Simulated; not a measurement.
Single-point calculation of BaTl2

The run: single-point calculation of BaTl2 (6 atoms in the cell). Method and program: DFT PBE, scalar-relativistic, plane waves, PAW, no spin polarisation.

The structure derives from a Materials Project entry. Figures and captions count atoms from 1; the log counts them from 0 in places.

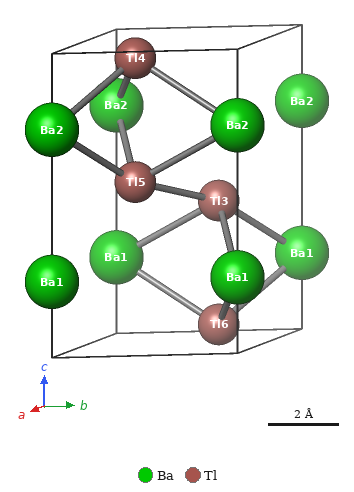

Fig. 1: The input geometry (ball-and-stick view of the cell of the calculation, seen slightly off an axis; atoms are numbered from 1 in the order of the input).

Summary

```json
{"quantity": "outcome", "value": "converged"}
{"quantity": "space group (tolerance 0.01 Å)", "value": "P6₃/mmc (194)"}
{"quantity": "electrons treated", "value": "72"}
{"quantity": "free energy", "value": "−57678.0702 eV"}
{"quantity": "Fermi energy", "value": "8.616 eV"}
{"quantity": "gap on the k-point mesh", "value": "none (metallic)"}
{"quantity": "pressure", "value": "−0.67 GPa"}
{"quantity": "largest force (length of the vector)", "value": "0.006 eV/Å"}
{"quantity": "hardware", "value": "2 threads of Arm Neoverse N1, 98 GiB of memory available, shared host"}
{"quantity": "wall time", "value": "40 s (CPU time 79 s)"}
{"quantity": "peak memory", "value": "0.62 GiB"}
```

Spin–orbit coupling is left out, which matters for Tl.

Input file
```yaml
crystal:
  lattice:
    - [5.3979398526, 0.0, 0.0]
    - [-2.6989699263, 4.6747530404, 0.0]
    - [0.0, 0.0, 8.7975654069]
  atoms:
    - { symbol: Ba, position: [0.0, 0.0, 0.25] }
    - { symbol: Ba, position: [0.0, 0.0, 0.75] }
    - { symbol: Tl, position: [0.33333333, 0.66666667, 0.45373435] }
    - { symbol: Tl, position: [0.66666667, 0.33333333, 0.95373435] }
    - { symbol: Tl, position: [0.66666667, 0.33333333, 0.54626565] }
    - { symbol: Tl, position: [0.33333333, 0.66666667, 0.04626565] }
basis:
  ecutwfc: 420
  fft_grid_basis: typed
kpoints:
  mp_grid: { grid: [9, 9, 4] }
hamiltonian:
  xc: pbe
  pseudopotentials: { kind: paw }
scf:
  occupations: { method: gaussian, width: 0.05 }
output:
  forces: true
  stress: true
  eigenvalues: true
  bader: true
  write_density: true
  volumetric_format: npy
  elf: true
```

Command:
```bash
dft run input.yaml --threads 2 --pin off --max-ram 4096MiB --backend cpu --events-out ev --progress --plain --runs-dir out
```

What the program printed
```
Engine: dft, aarch64-unknown-linux-gnu
Pseudopotentials: kind: paw
Pseudopotential: Ba, paw, valence charge 10, recommended cutoff 420 eV (normal), Ba.paw
Pseudopotential: Tl, paw, valence charge 13, recommended cutoff 420 eV (normal), Tl.paw
Functional definition: PBE
  parameter kappa = 0.804
  parameter beta = 0.06672455060314922
  exchange = pbe_x(kappa = kappa, mu = beta*pi^2/3)
  correlation = pbe_c(beta = beta)
Crystal: 6 atoms, lattice volume = 221.998 Å³
Basis set: ecut = 420 eV, 4283 PW (Γ), exchange–correlation on 80×80×120 points (8 copies of the dense FFT grid, shifted against one another)
Bands: 44, of which v1, the nominal top of the filled ones, is band 36 counted from 1 (35 counted from 0)
Symmetry: 24 space group operations
Space group: P63/mmc (ITA 194), of the structure as read, at distance tolerance 6.1e-5 Å
k-points: 36 of 324
Non-local potential: Ba, projectors of the file, l = 0: 3, l = 1: 2, l = 2: 2, l = 3: 2
Non-local potential: Tl, projectors of the file, l = 0: 2, l = 1: 2, l = 2: 2, l = 3: 1
PAW form: soft (Blöchl's): semilocal exchange-correlation on the pseudo side does not see the compensation charge
PAW one-centre angular grid: Ba, 194 points (default); XC on 64 Gauss nodes
PAW one-centre angular grid: Tl, 590 points (default); XC on 64 Gauss nodes
Initial density: superposition of atomic densities (neutral atoms: chi_scale 0, normalization atom), corrected by the library's trained network
Initial wavefunctions: pseudopotential atomic-orbital guess
Functional: x = pbe(κ = 0.804, μ = 0.2195149727645171), c = pbe(β = 0.06672455060314922)
SCF iter   1: F=—  HF=-57678.070179 eV  |F-HF|=—  |Δ(HF+E_count)|=         —  Δρ=9.14e-4  dr2=4.43e-3  ethr=1.77e-3  ⟨swp⟩=11.6  Hψ=8360  notcnv=0  defer=1
preconditioner: auto → Resta (q_TF=auto, 2.261 Å⁻¹)  ε∞=4.1  [insulator: Δε(μ)=0.062 eV  Ē_g=11.767 eV  σ=0.050 eV  W_gap=0.57  n_scr=36 (ndim 8)  ℏωp=20.6 eV  f_vac=0.000  D(μ)=2.40/eV (n_scr^D=8)  ε∞_Penn≈4.1]
SCF iter   2: F=—  HF=-57678.070229 eV  |F-HF|=—  |Δ(HF+E_count)|=   4.97e-5  Δρ=5.69e-4  dr2=1.71e-3  ethr=6.15e-6  ⟨swp⟩=2.1  Hψ=2649  notcnv=0  defer=5
SCF iter   3: F=—  HF=-57678.070094 eV  |F-HF|=—  |Δ(HF+E_count)|=   1.35e-4  Δρ=1.04e-4  dr2=3.93e-5  ethr=2.38e-6  ⟨swp⟩=2.0  Hψ=2659  notcnv=0  defer=5
SCF iter   4: F=—  HF=-57678.070180 eV  |F-HF|=—  |Δ(HF+E_count)|=   8.60e-5  Δρ=4.26e-5  dr2=8.59e-6  ethr=5.45e-8  ⟨swp⟩=2.0  Hψ=2679  notcnv=0  defer=5
SCF iter   5: F=—  HF=-57678.070184 eV  |F-HF|=—  |Δ(HF+E_count)|=   3.97e-6  Δρ=7.84e-6  dr2=2.82e-7  ethr=1.19e-8  ⟨swp⟩=2.0  Hψ=1791  notcnv=0  defer=5
SCF iter   6: F=-57678.070184 eV  HF=-57678.070184 eV  |F-HF|=1.16e-8  |Δ(HF+E_count)|=   2.22e-7  Δρ=2.09e-6  dr2=1.29e-8  ethr=1.39e-10  ⟨swp⟩=9.7  Hψ=7308  notcnv=0
SCF 1 converged in 6 iterations: F = -57678.070184 eV  dr2 = 1.29e-8
  greatest PAW one-centre occupation: 0.961 electrons in one spin orbital (limit 2), on the Tl atom at site 5 (counted from 0), in its partial waves of l = 2
SCF converged after 6 iterations
Free energy (F): -57678.070184 eV
Harris-Foulkes:  -57678.070184 eV  (|F-HF|=1.16e-8)
Internal energy: -57678.067219 eV  (E = F + TS)
E sigma→0 (E₀):  -57678.068701 eV
Entropy (-TS):   -0.002966 eV (-0.494 meV/atom)
Fermi energy:    8.615723 eV
--- Per-component energies (eV) ---
  E_band       = -168.004098
  E_kinetic    = 1672.524190
  E_local      = -4854.766323  (includes V_loc(G=0)·N_el)
  E_nonlocal   = 1380.105380
  E_hartree    = 1820.670621
  E_xc         = -1256.415365
  E_vxc        = -837.244788  (∫ρ·V_xc dr)
  E_paw        = -51112.788847  (= ΣΔE_a)
  E_vpaw       = -1169.961709  (= ΣTr[D̂ρ^β])
  E_aug_tail   = 0.000132  (compensation charges beyond the density's cutoff)
  E_ewald      = -5327.397006
  E_smearing   = -0.002966  (= −TS)
  E_closure    = -0.000000  (closes the sum)
  Σ components = -57678.070184   (vs F -57678.070184, Δ=0.00e0)
--- Forces (eV/Å), atoms counted from 1 ---
  atom   1  Ba     0.00000000    -0.00000000     0.00000000
  atom   2  Ba    -0.00000000     0.00000000     0.00000000
  atom   3  Tl    -0.00000000    -0.00000000     0.00628782
  atom   4  Tl    -0.00000000     0.00000000     0.00628782
  atom   5  Tl     0.00000000     0.00000000    -0.00628782
  atom   6  Tl    -0.00000000    -0.00000000    -0.00628782
  max |Σ_I F_I| component: 2.78e-17 eV/Å
--- Stress (GPa, compression-positive) ---
       -0.650877       0.000000       0.000000
        0.000000      -0.650877       0.000000
        0.000000       0.000000      -0.718853
  P = ⅓ Tr σ = -0.6735 GPa (-6.735 kbar)
--- Band table (eV; the first three rows and the last of 36) ---
  k-point 0: bands = ["-19.8101", "-19.7924", "-5.2851", "-5.0598", "-5.0598", "-5.0225", "-5.0225", "-4.9270", "-2.9626", "-2.9626", "-2.9282", "-2.9282", "-2.9274", "-2.9274", "-2.9263", "-2.8728", "-2.8728", "-2.7755", "-2.7358", "-2.6046", "-2.6046", "-2.5915", "-2.5915", "-2.5664", "-2.5610", "-2.5610", "-2.5586", "-2.5586", "0.3528", "1.5277", "3.9842", "5.9029", "7.4121", "7.7940", "7.7940", "8.8995", "9.3474", "9.3474", "9.5128", "9.5128", "10.2469", "10.2469", "10.8213", "10.8841"]
  k-point 1: bands = ["-19.8075", "-19.7950", "-5.2360", "-5.0544", "-5.0544", "-5.0280", "-5.0280", "-4.9832", "-2.9623", "-2.9623", "-2.9379", "-2.9379", "-2.9155", "-2.9155", "-2.9114", "-2.8769", "-2.8769", "-2.8194", "-2.6890", "-2.5996", "-2.5996", "-2.5846", "-2.5846", "-2.5838", "-2.5683", "-2.5683", "-2.5617", "-2.5617", "0.4825", "1.2823", "4.3231", "5.6329", "7.6158", "7.9259", "7.9259", "8.8535", "8.8881", "8.8881", "9.6588", "9.6588", "10.3403", "10.4657", "10.4657", "11.2443"]
  k-point 2: bands = ["-19.8013", "-19.8013", "-5.1131", "-5.1131", "-5.0412", "-5.0412", "-5.0412", "-5.0412", "-2.9541", "-2.9541", "-2.9541", "-2.9541", "-2.8930", "-2.8930", "-2.8930", "-2.8930", "-2.8721", "-2.8721", "-2.6296", "-2.6296", "-2.5846", "-2.5846", "-2.5846", "-2.5846", "-2.5718", "-2.5718", "-2.5718", "-2.5718", "0.8337", "0.8337", "5.0075", "5.0075", "8.2078", "8.2078", "8.3085", "8.3085", "8.3085", "8.3085", "10.0645", "10.0645", "10.0645", "10.0645", "10.8527", "10.8527"]
  k-point 35: bands = ["-19.7986", "-19.7986", "-5.0924", "-5.0924", "-5.0873", "-5.0873", "-5.0843", "-5.0843", "-3.0750", "-3.0750", "-2.9712", "-2.9712", "-2.9197", "-2.9197", "-2.8165", "-2.8165", "-2.7644", "-2.7644", "-2.7399", "-2.7399", "-2.6683", "-2.6683", "-2.6199", "-2.6199", "-2.5175", "-2.5175", "-2.4254", "-2.4254", "2.2352", "2.2352", "2.7348", "2.7348", "6.9690", "6.9690", "7.9979", "7.9979", "9.4107", "9.4107", "10.8477", "10.8477", "11.0138", "11.0138", "11.6240", "11.6240"]
--- Bader charges: 6 sites ---
  site symbol  charge [e]  shift [e]
     0     Ba      1.1509     0.0000
     1     Ba      1.1509     0.0000
     2     Tl     -0.5754     0.0000
     3     Tl     -0.5754     0.0000
     4     Tl     -0.5754     0.0000
     5     Tl     -0.5754     0.0000
  estimated error of the sums over rays = 3.2e-4 e
```

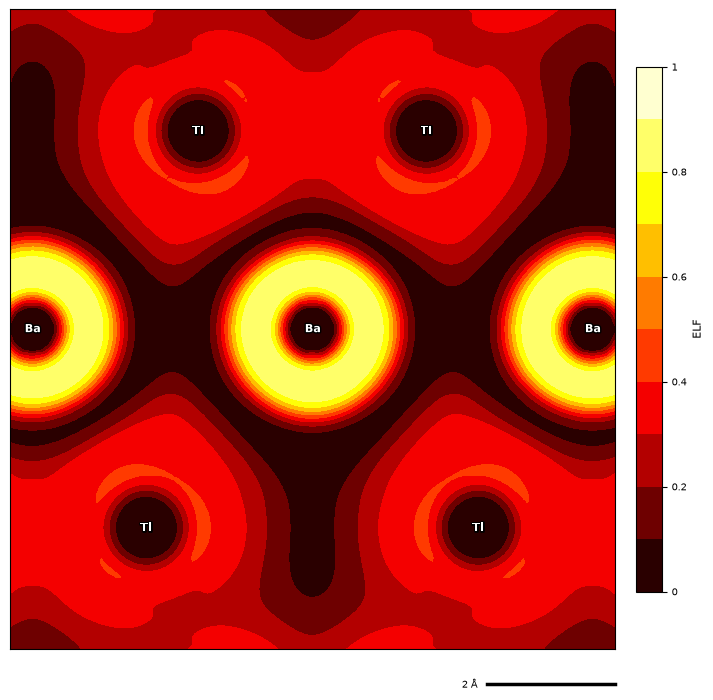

Fig. 2: ELF on the (110) plane of the conventional cell. The section cuts through Ba and Tl sites. Ba–Tl (3.60 Å): the ELF is about 0.10 at the midpoint (no localised pair between them). The strong features right at Ba lie inside the PAW spheres (semicore, d or f shells) and say nothing about bonding. The fields are those of the smooth PAW valence density.

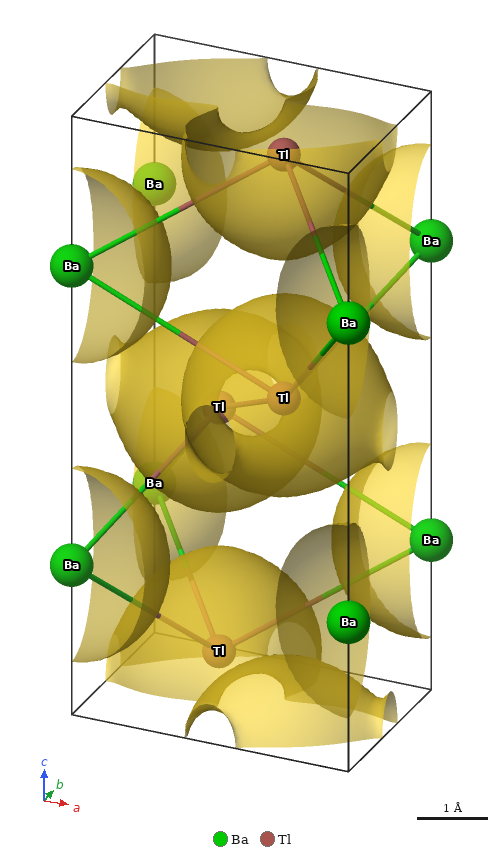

Fig. 3: Isosurface of the valence electron density at 0.15 e/Å³ (yellow), seen slightly off an axis. Sticks mark near contacts. The outline is the cell set on symmetry axes. At this value the density is joined into sheets; it holds about 85 % of the electrons treated as valence (semicore included). It is pinched off along the Ba–Tl (3.60 Å) contacts. On the grid the lowest density along these lines, outside the cores, is 0.18 e/Å³ (Tl–Tl, 3.22 Å) and 0.09 e/Å³ (Ba–Tl, 3.60 Å).

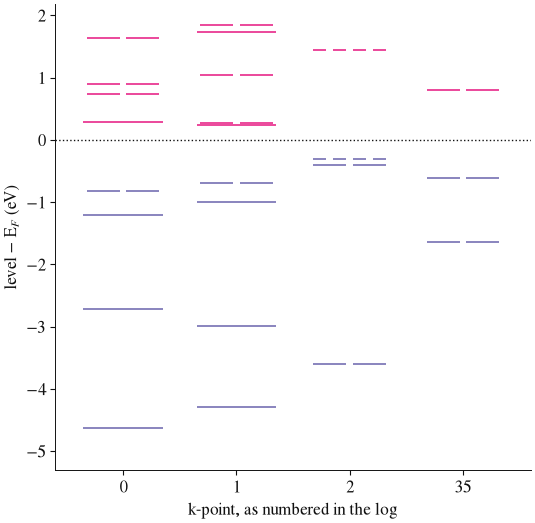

Fig. 4: Kohn–Sham levels near the Fermi level (dotted) at the few k-points that the log prints; levels within 0.02 eV of each other stand side by side. The system is metallic on the full mesh.
